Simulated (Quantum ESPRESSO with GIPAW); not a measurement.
# Rb₂MoO₄: what parts the ⁸⁷Rb shieldings of Rb(1) and Rb(2)

Rb₂MoO₄ in the monoclinic space group C2/m. Shieldings were computed by the GIPAW method with PBEsol in Quantum ESPRESSO, with the atoms as given. The method adds up four parts: the currents of the core electrons, of the valence electrons as smooth waves, and two corrections for what these waves miss close to the nucleus, one diamagnetic and one paramagnetic.

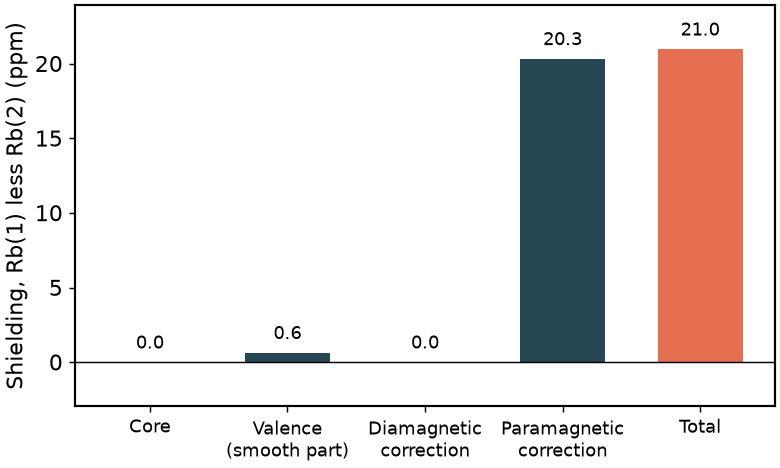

| site | neighbours | core | valence | diamagnetic corr. | paramagnetic corr. | shielding (ppm) |
| --- | --- | --- | --- | --- | --- | --- |
| Rb(2) | eight O at 2.79 to 3.27 Å | 3326.8 | 113.7 | −16.0 | −259.8 | 3164.7 |
| Rb(1) | eight O at 2.72 to 3.26 Å | 3326.8 | 114.3 | −16.0 | −239.5 | 3185.6 |

Rb(1) is shielded by 21.0 ppm more than Rb(2). Most of this, 20.3 ppm, comes from the paramagnetic correction. The core, though it shields strongly, is taken from the free atom and drops out of the difference. Paramagnetic currents need empty states that the field can mix in, so they answer to bonding far more than diamagnetic ones do.

Cost of the run (Quantum ESPRESSO's gipaw.x, NMR shieldings, PBEsol, Rb2MoO4, 14 atoms, k-mesh 3×3×2, cutoff 55 Ry): 27 min of wall time on 4 MPI ranks of Arm Neoverse V2, shared host. The earlier runs whose files it reads are not counted.

[This study's Quantum ESPRESSO runs used a patched development version (8.0dev).]
